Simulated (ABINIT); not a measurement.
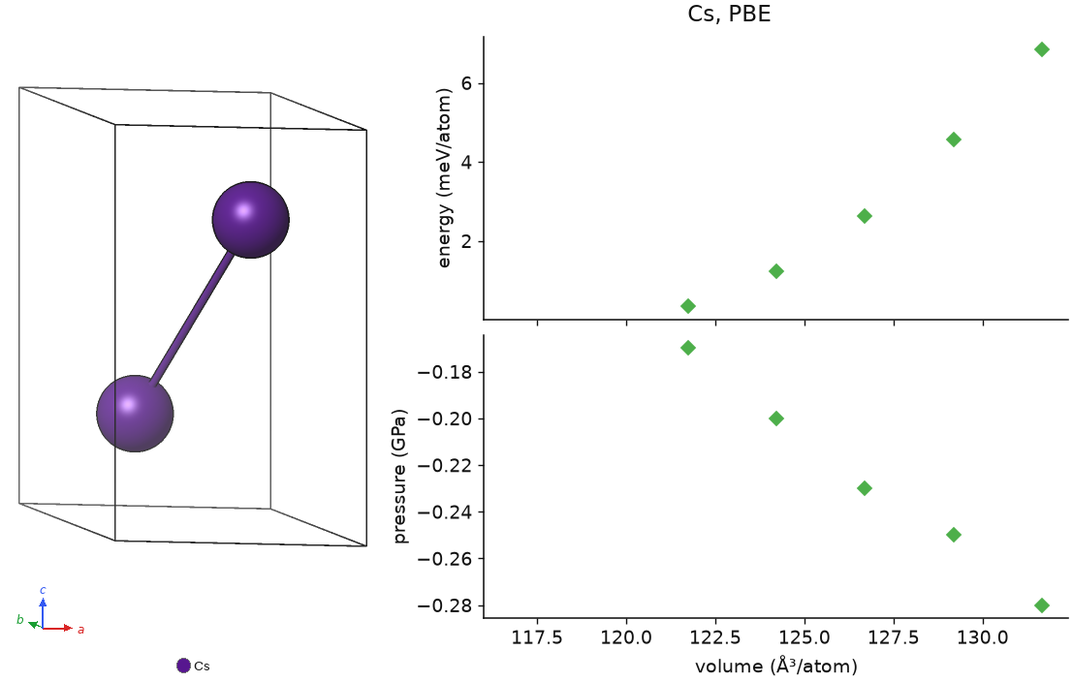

Plotted: energy and pressure against volume for Cs, space group P6_3/mmc (No. 194). The conventional cell is drawn beside the plot.

Starting cell:
```
CELL_PARAMETERS angstrom
5.56631 0.00000 0.00000
-2.78315 4.82056 0.00000
0.00000 0.00000 9.25848
ATOMIC_POSITIONS crystal
Cs 0.66667 0.33333 0.75000
Cs 0.33333 0.66667 0.25000
```

Method: plane-wave DFT, no spin polarisation; energies at scaled volumes of the given cell, shape and fractions fixed, counted from the fit's minimum, third-order Birch-Murnaghan fit (ABINIT 10.8.3). Level: PBE.

- k mesh: 6×6×3
- occupations: Fermi–Dirac
- smearing width: 0.05 eV
- potentials: JTH PAW PBE v2.0
- wave cutoff: 544.2 eV
- program settings: ecut fine grid 1088.46 eV

The points at volume 116.8 Å³/atom and 119.2 Å³/atom are left out of the plot. What values does the calculation give there?

| volume (Å³/atom) | energy (meV/atom) | pressure (GPa) |
| --- | --- | --- |
| 116.8 | 0.26 | −0.09 |
| 119.2 | 0.01 | −0.13 |

Caveats: pressures at fixed basis lie under the slope of the energies; shape and atomic fractions are frozen while scaling, which makes layered, chain and framework solids too stiff.

Time and hardware: the PBE equation of state behind this (2 atoms in its input) needed 6.4 min (wall time) on one thread of Intel Xeon at 2.7 GHz. Launch command: `abinit run.abi > log 2>&1`. The host was shared, so the time is rough.
